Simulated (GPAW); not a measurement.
Computed O K edges (GPAW, LDA, excited-electron core hole (neutral cell), supercells with 5.5 to 7.4 Å between holes, Gaussian full width 0.9 eV up to 4 eV, rising linearly to 3.5 eV at 25 eV, without spin-orbit coupling) of these absorbers are given in random order:
A. TaO2 (P4_2/mnm): 1 Ta at 2.02 Å and 2 Ta at 2.09 Å (distorted trigonal planar, site symmetry m2m)
B. NaWO3 (Pm-3m): 2 W at 1.93 Å (linear, site symmetry 4/mmm)
C. KBiO3 (Pm-3m): 2 Bi at 2.14 Å (linear, site symmetry 4/mmm)

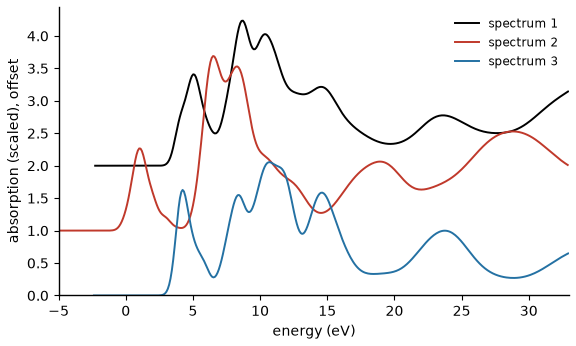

Energy from 522.6 eV of photon energy (total-energy differences, less 8.8 eV, the free-atom term for the hole's spin); mean of 1 over the first 20 eV. In the free atom LDA prices this hole about 4 eV below PBE, which is itself good to a few eV.

The database entry behind the starting cell is an old determination (1949), so it need not match the best structure at ambient conditions.

**Question.** Which spectrum belongs to which crystal?

Spectrum 1 is A (rising edge 526.5 eV, maxima 1.3 eV (1.41), 5.0 eV (2.24) and 6.6 eV (2.03) above its zero). Spectrum 2 is C (rising edge 522.9 eV, maxima 1.0 eV (1.27), 6.5 eV (2.69) and 8.3 eV (2.53) above its zero). Spectrum 3 is B (rising edge 526.2 eV, maxima 0.6 eV (1.63) and 7.1 eV (2.05) above its zero). After the best relative shift (up to 4 eV allowed) the most alike pair, NaWO3 (Pm-3m) and TaO2 (P4_2/mnm), differs by 27 % r.m.s., the least alike, KBiO3 (Pm-3m) and TaO2 (P4_2/mnm), by 41 %. Between 0 and 20 eV on the axis shown, these two part most near 6.6 eV, where KBiO3 (Pm-3m) is higher by 2.2. The rising edges span 3.6 eV, lowest for KBiO3 (Pm-3m).

 Lifetime broadening is put in by hand, and intensities beyond about 20 eV depend on it. An odd electron count makes a spin-paired run metallic (right for a metal, not for a magnetic or distorted insulator) in NaWO3 (Pm-3m). No gap over 0.35 eV is found on the unit cell's mesh (right for a metal, a fault of the functional for a small-gap or correlated insulator) in TaO2 (P4_2/mnm), NaWO3 (Pm-3m) and KBiO3 (Pm-3m). Some cells keep the holes under 6.5 Å apart, so shapes are probably not fully converged. The structures are entries of the Crystallography Open Database and the Materials Project (computed), used as given.

Wall times in the study that this comes from, which may hold more runs than are used here (GPAW, LDA, cutoff 500 eV), on shared hosts:

| run | formula | atoms | k-mesh | spectrum's k-mesh | empty bands | core hole | hardware | wall time |
| --- | --- | --- | --- | --- | --- | --- | --- | --- |
| SCF | KBiO3 | 5 | 6×6×6 | – | – | – | 4 MPI ranks of Arm Neoverse V2 | 12 s |
| SCF | KBiO3 | 20 | 4×4×4 | – | – | – | 4 MPI ranks of Arm Neoverse V2 | 2.1 min |
| core-level spectrum | KBiO3 | 20 | 4×4×4 | 5×5×5 | 189 | XCH | 4 MPI ranks of Arm Neoverse V2 | 12 min |
| SCF | NaWO3 | 5 | 7×7×7 | – | – | – | 4 MPI ranks of Intel Xeon 6975P-C (Granite Rapids) | 6.1 s |
| SCF | NaWO3 | 10 | 6×6×6 | – | – | – | 4 MPI ranks of Intel Xeon 6975P-C (Granite Rapids) | 26 s |
| core-level spectrum | NaWO3 | 10 | 6×6×6 | 8×8×8 | 82 | XCH | 4 MPI ranks of Intel Xeon 6975P-C (Granite Rapids) | 1.7 min |
| SCF | TaO2 | 6 | 5×5×9 | – | – | – | 4 MPI ranks of Arm Neoverse V2 | 14 s |
| SCF | TaO2 | 24 | 4×4×4 | – | – | – | 4 MPI ranks of Arm Neoverse V2 | 3.5 min |
| core-level spectrum | TaO2 | 24 | 4×4×4 | 6×6×6 | 214 | XCH | 4 MPI ranks of Arm Neoverse V2 | 21 min |

[Hosts, paths, dates, database ids (printed as entryN), source tags and the programs' standing remarks are cut or masked in the printed files.]
